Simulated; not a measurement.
# GaN (F-43m): H_i (antibonding, by N), q = 0, part 2 of 2

One charge state (0) of a hydrogen interstitial in GaN (F-43m), run in a cell of 54 host atoms with 1 H put in.

Plane-wave PAW DFT, r2SCAN; relaxation and single points of a defect supercell.

So far: Starting point; Relaxation, r2SCAN.

### 2. Relaxation, r2SCAN (continued)

Level of this step: plane-wave PAW DFT, r2SCAN; relaxation of all atoms of a defect supercell; PAW set soft_1.

Step by step:

```
step  energy less that of the first step (eV)  largest force component (eV/Å)
   1                                   0.0000                          3.2161
   2                                  -1.4994                          1.3338
   3                                  -1.9190                          0.3357
   4                                  -1.9606                          0.2970
   5                                  -1.9715                          0.2076
   6                                  -1.9788                          0.0321
   7                                  -1.9812                          0.0383
   8                                  -1.9839                          0.0615
   9                                  -2.0112                          0.3948
  10                                  -1.9449                          0.5481
  11                                  -2.0509                          0.0923
  12                                  -2.0499                          0.1060
  13                                  -2.0550                          0.0331
  14                                  -2.0552                          0.0110
```

Relaxation steps 10, 12 were tried and not accepted.

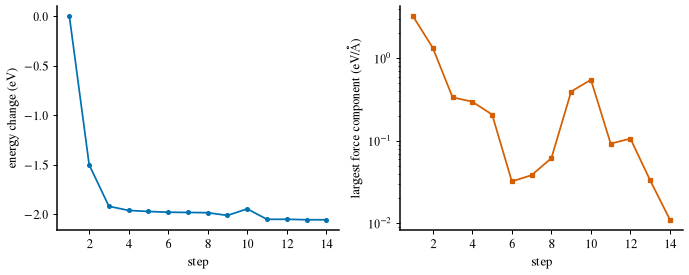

Energy and largest force along the relaxation.

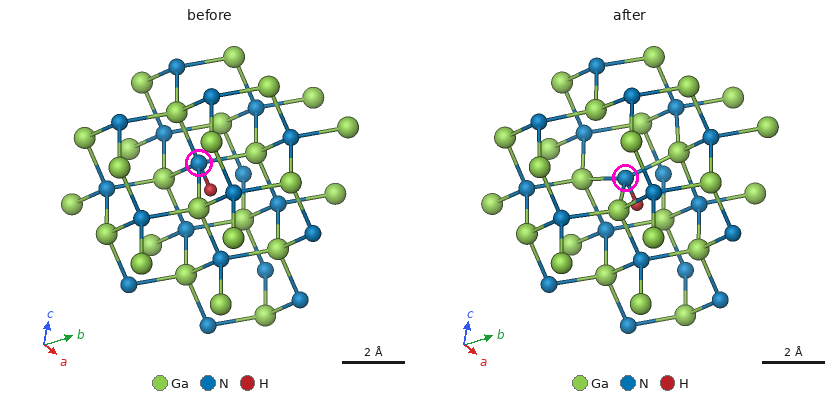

Before and after: the atoms that start within 5 Å of the centre. N28, which moves most, is ringed if it is among them.

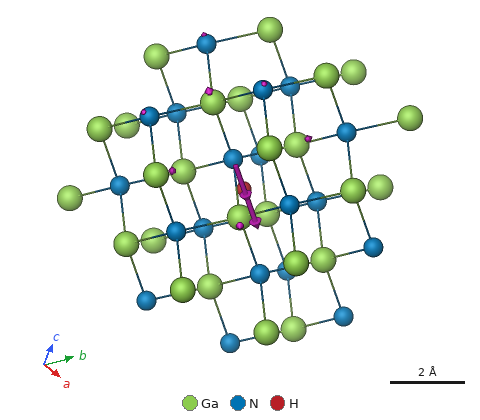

Displacements in the relaxation from the typed sites near the centre, exaggerated, the mean shift taken out; the longest in the cell stands for 0.57 Å.

The atoms that moved most (Å, from the sites as typed, ahead of the random displacement, the mean shift of all atoms taken out):

```
atom      dx      dy      dz  length
 N28  -0.331  -0.331   0.330   0.572
 H55  -0.318  -0.319   0.317   0.551
Ga29   0.066   0.066  -0.065   0.114
Ga27  -0.043  -0.043  -0.075   0.096
Ga33   0.075  -0.042   0.042   0.095
Ga45  -0.042   0.074   0.042   0.095
 N30   0.037   0.038  -0.007   0.053
 N24   0.007   0.037  -0.037   0.053
```

The largest force component ends at 0.0110 eV/Å, within the tolerance of 0.02 eV/Å. The energy fell by 2.06 eV, counted from the randomly displaced start.

Neighbours of H55 at the end:

```
atom  distance (Å)
 N28         1.023
 N26         2.162
 N32         2.164
 N44         2.165
Ga27         2.168
Ga33         2.169
Ga45         2.170
Ga31         2.534
Ga43         2.535
Ga49         2.536
```

### 3. Levels and charges at this geometry

This run also reports how far each state near the gap is spread, and the spin density at the nuclei.

Input file q0_M1.point/input.yaml:

```yaml
crystal:
  checkpoint: "../q0_M1.relax.run"
  host: checkpoint
basis:
  ecutwfc: 500
  xc_grid: 2
hamiltonian:
  xc: r2scan
  pseudopotentials: { kind: paw, paw: { folder: soft_1 } }
kpoints:
  mp_grid: { grid: [2, 2, 2], shift: [0.5, 0.5, 0.5] }
magnetization:
  spin_polarized: true
  initial_magnetization: 1
  spin_locking: { lock_magnetization: hard }
scf:
  occupations: { method: fixed }
  max_iter: 60
output:
  forces: true
  eigenvalues: true
  charged_corrections:
    epsilon: 6.0
    static_epsilon: 10.56
    defect_position: [0.460716, 0.460716, 0.284518]
  eigenstates: { localisation: true }
  populations: true
  efg: {}
checkpoint:
  read: "../q0_M1.relax.run"
  write: "../q0_M1.point.run"
  compress: false
  write_wavefunctions: false
  write_every: 100000
```

Started as:

```console
> dft run input.yaml --threads 4 --pin off --max-ram 7536MiB --backend cpu --events-out ev --progress --plain --runs-dir out
```

Numbers of over 12 decimals in the logs are rounded to 6 here.

Log:

```text
[...]
crystal.checkpoint: the structure is that of <dir>, a `relax` run, at its step 14: its result, under r2scan at a charge of 0 e; 55 atoms read, 0 with a starting moment; crystal.structure_sha256 for this input is
[...]
Crystal: 55 atoms, lattice volume = 642.416 Å³
Basis set: ecut = 500 eV, 16361 PW (Γ), exchange–correlation on 144×144×144 points (8 copies of the dense FFT grid, shifted against one another)
Bands: 299, of which v1, the nominal top of the filled ones, is band 244 counted from 1 (243 counted from 0)
Symmetry: 1 space group operations
[...]
k-points: 4 of 8 (time reversal used)
[...]
Stability of the state it starts from, as read at its close in the collinear treatment: not read, because the mixer in use, unlike msr1, does not test its closes by its own steps (another_mixer); its run was given moments
Starting moments: Σ|m| = 1 μB on 55 of 55 sites; this step starts from the density that it was given
[...]
SCF iter   1: F=—  HF=-112774.543064 eV  |F-HF|=—  |Δ(HF+E_count)|=         —  Δρ=6.03e-7 (↑5.89e-7 ↓6.03e-7)  dr2=5.83e-9  dr2_τ=5.15e-11  dr2_m=8.64e-12  M=1.000 μB ∫|m|=1.126 μB  β_m=1.20  ethr=3.79e-12  ⟨swp⟩=3.0  Hψ=5874  notcnv=0
[...]
SCF iter   2: F=-112774.543064 eV  HF=-112774.543064 eV  |F-HF|=4.92e-9  |Δ(HF+E_count)|=   4.57e-9  Δρ=4.69e-7 (↑4.69e-7 ↓4.68e-7)  dr2=3.67e-9  dr2_τ=2.95e-11  dr2_m=1.67e-12  M=1.000 μB ∫|m|=1.126 μB  ethr=1.20e-12  ⟨swp⟩=2.0  Hψ=4372  notcnv=0
SCF 1 converged in 2 iterations: F = -112774.543064 eV  dr2 = 3.67e-9
[...]
this state was not tested for a lower state beside it, because the mixer in use, unlike msr1, does not test its closes by its own steps (another_mixer; see scf.mixing.algorithm and scf.lower_state_search)
SCF converged after 2 iterations
Magnetization: 1.0000 μB (244.0000 up, 243.0000 down)
Absolute magnetization: 1.1049 μB (∫|ρ↑−ρ↓|, with the PAW one-centre terms)
[...]
Per-site moments (μB) at R_I (Å): [(0.000234936, 0.814908), (0.00503013, 0.813647), (0.000842556, 0.813647), [... 52 left out ...]
Free energy (F): -112774.543064 eV
[...]
Internal energy: -112774.543064 eV  (E = F + TS)
E sigma→0 (E₀):  -112774.543064 eV
Fermi energy:    11.444901 (↑ 11.558232, ↓ 8.728997) eV
[...]
--- Forces (eV/Å), atoms counted from 1 ---
  atom   1  Ga    -0.00155173    -0.00158650    -0.00112602
  atom   2  N     -0.00057719     0.00008400    -0.00002062
  [... 23 atoms left out ...]
  atom  26  N      0.00375560     0.00484107     0.00529041
  atom  27  Ga     0.00161721     0.00080135     0.00506113
  atom  28  N     -0.01111981    -0.00541668    -0.00350597
  [... 2 atoms left out ...]
  atom  31  Ga    -0.00031389     0.00048921    -0.00179757
  atom  32  N      0.00446459    -0.00289928     0.00093648
  atom  33  Ga     0.00011043    -0.00071327     0.00253576
  [... 9 atoms left out ...]
  atom  43  Ga     0.00063598     0.00078447    -0.00163936
  atom  44  N     -0.00068215     0.00007695    -0.00238842
  atom  45  Ga    -0.00034971    -0.00080751     0.00298030
  [... 9 atoms left out ...]
  atom  55  H     -0.00019672     0.00137235    -0.00598453
  max |Σ_I F_I| component: 5.67e-3 eV/Å
--- PAW observables at the nuclei: V_zz in 10²¹ V/m², potentials from the cell's mean, atoms counted from 1 ---
  [... 50 lines on atoms farther from the defect left out ...]
  atom  26  N  V_zz =    -1.469525   η = 0.4101   by run symmetry: allowed
            electrostatic potential = -517.245363 V   contact ρ = 1412.879902 e/Å³   contact ρ_s (e/Å³): all electrons +0.264228, valence +0.270975
  atom  27  Ga V_zz =    +4.782557   η = 0.0714   by run symmetry: allowed
[...]
atom  28  N  V_zz =    +1.512419   η = 0.0126   by run symmetry: allowed
[...]
atom  31  Ga V_zz =    -1.127916   η = 0.0405   by run symmetry: allowed
[...]
atom  32  N  V_zz =    -1.489648   η = 0.3615   by run symmetry: allowed
[...]
atom  33  Ga V_zz =    +4.745256   η = 0.0804   by run symmetry: allowed
[...]
atom  43  Ga V_zz =    -1.127166   η = 0.0442   by run symmetry: allowed
[...]
atom  44  N  V_zz =    -1.484481   η = 0.3613   by run symmetry: allowed
[...]
atom  45  Ga V_zz =    +4.741562   η = 0.0807   by run symmetry: allowed
[...]
atom  55  H  V_zz =    +3.275429   η = 0.0002   by run symmetry: allowed
[...]
--- Band table (eV; the first three rows and the last of 8) ---
[...]
[... further k-points left out ...]
--- Löwdin populations: 55 sites ---
  site symbol       q [e]    m [muB]
     0     Ga     12.1779     0.0018
     1      N      5.7945     0.0053
  [... 23 atoms left out ...]
    25      N      5.8041     0.0152
    26     Ga     12.1719     0.0083
    27      N      5.7744     0.0616
  [... 2 atoms left out ...]
    30     Ga     12.1902     0.0013
    31      N      5.8041     0.0158
    32     Ga     12.1731     0.0092
  [... 9 atoms left out ...]
    42     Ga     12.1902     0.0013
    43      N      5.8041     0.0157
    44     Ga     12.1732     0.0093
  [... 9 atoms left out ...]
    54      H      0.7160     0.0304
  spilling = 0.001681 (of n_electrons = 487.000000)
```

Wall time 83 s (4 threads of Intel Xeon Platinum 8559C (Emerald Rapids), shared host); peak memory 4.9 GiB.

From eigenstates.tsv, first k-point; energies on the run's zero. The participation number counts the atoms that a state is spread over, of 55; bands count from 0.

```
spin  band  energy (eV)  occupation  participation  largest share on  share
down   237        8.060        1.00           34.2                N6   0.05
down   238        8.110        1.00           29.6               N32   0.07
down   239        8.293        1.00           33.1               N26   0.07
down   240        8.298        1.00           35.8               N32   0.04
down   241        8.684        1.00           33.5                N6   0.04
down   242        8.729        1.00           34.7               N30   0.04
down   243       11.332        0.00           52.8              Ga29   0.04
down   244       12.693        0.00            9.7              Ga29   0.28
down   245       13.138        0.00           51.2              Ga27   0.03
down   246       13.389        0.00           51.0              Ga25   0.03
down   247       13.390        0.00           48.3              Ga33   0.03
  up   238        8.083        1.00           29.2               N32   0.07
  up   239        8.264        1.00           33.4               N26   0.06
  up   240        8.271        1.00           35.9                N2   0.04
  up   241        8.661        1.00           32.9               N52   0.04
  up   242        8.703        1.00           34.5                N8   0.04
  up   243       11.055        1.00           20.0              Ga29   0.17
  up   244       11.868        0.00           15.5              Ga29   0.22
  up   245       13.076        0.00           50.8              Ga27   0.04
  up   246       13.326        0.00           46.5              Ga29   0.04
  up   247       13.339        0.00           50.8              Ga29   0.03
  up   248       13.382        0.00           49.9               Ga5   0.03
```

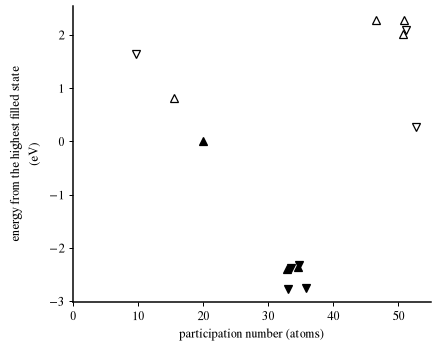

States next to the filling edge at the first k-point: energy against spread. Filled marks are occupied, open marks empty; triangles up and down are the spins.

Löwdin populations of the atoms near the centre, and their excess over far atoms of the same element, which can also hold differences between inequivalent host sites (the log counts sites from 0):

```
atom  distance from the centre (Å)  electrons  excess
 N28                          0.47      5.774  -0.020
 H55                          0.55      0.716       -
Ga27                          1.99     12.172  -0.007
Ga45                          2.00     12.173  -0.006
Ga33                          2.00     12.173  -0.006
 N26                          2.48      5.804   0.010
 N44                          2.48      5.804   0.010
 N32                          2.48      5.804   0.010
```

The largest moments in the atoms' spheres: Ga29 0.08, N24 0.06, N12 0.06, N30 0.06, N28 0.03, H55 0.02 μB.

Contact couplings A = (2/3) μ0 ge μB gN μN ρs / (2S h), for each element's most abundant magnetic isotope:

```
atom  isotope  distance from the centre (Å)  contact spin density (e/Å³)  A (MHz)
Ga29     69Ga                          3.13                         16.6   2644.4
Ga25     69Ga                          4.34                        0.830    132.2
Ga19     69Ga                          4.35                        0.739    117.8
 Ga7     69Ga                          4.35                        0.738    117.7
 H55       1H                          0.55                        0.139     92.0
 N28      14N                          0.47                         1.86     89.2
 N30      14N                          4.18                         1.12     53.7
 N24      14N                          4.17                         1.09     52.4
 N12      14N                          4.18                         1.09     52.3
 Ga9     69Ga                          4.94                        0.239     38.1
```

From the caveats of place-levels on the r2SCAN run of this state at a 2×2×2 shifted mesh, each cut to its opening words:

- charge 0 (1 μB): a band-filling correction moves a carrier to the host's band edge, which changes its energy by -0.504 eV
- charge 0 (1 μB): flagged: stability check not made

### 4. What came out

```
charge                                                                 : 0
total moment                                                           : 1.00 μB, locked in the input
energy gained in the first finished relaxation of this state as set up : 2.06 eV, from the start as set up
largest displacement from the places given at the start                : 0.57 Å
neighbours of H55                                                      : N 1.02, N 2.16, N 2.16, N 2.17, Ga 2.17, Ga 2.17, Ga 2.17 Å
states at the filling edge                                             : highest filled above lowest empty
```

What this shows: At charge 0 the cell relaxes by 2.06 eV from its start (a figure that depends in part on that start) in its first finished relaxation; after the last one (r2SCAN) atoms stand up to 0.57 Å from the places given at the start. place-levels (r2SCAN) holds charge 0 at 1 μB, and puts (+1/0) at 2.43 eV (with band filling) (no change of the lowest state) and (0/−1) at 2.27 eV (with band filling) (no change of the lowest state) above the valence top, with a gap of 1.87 eV. The energy fell by 2.055 eV from the randomly displaced start; against the sites as typed, N28 ends farthest off, by 0.57 Å, once the mean shift is taken out. Under r2SCAN at a 2×2×2 shifted mesh, the highest filled level lies above the lowest empty one, over k-points or spin channels, which fixed occupations don't describe. Under r2SCAN at a 2×2×2 shifted mesh, the place-levels run that reads this state adds a band-filling term of -0.50 eV, which it does where it finds carriers beyond a band edge of the host. Limits: r2SCAN makes the gap too small and tends to spread out bound carriers.

[Logs are printed without paths, hosts, clocks, repeated set-up lines and the standing remarks that a program may print on its own settings, such as how far it seeks lower states.]

[Hosts, paths, dates, database ids (printed as entryN), source tags and the programs' standing remarks are cut or masked in the printed files.]

[A defect's name tells the site on which it was built; relaxed atoms can leave that site.]

[For some hosts the program warned that the k-mesh of the response run may be too coarse for force constants and the static dielectric constant; such warnings are not shown here.]
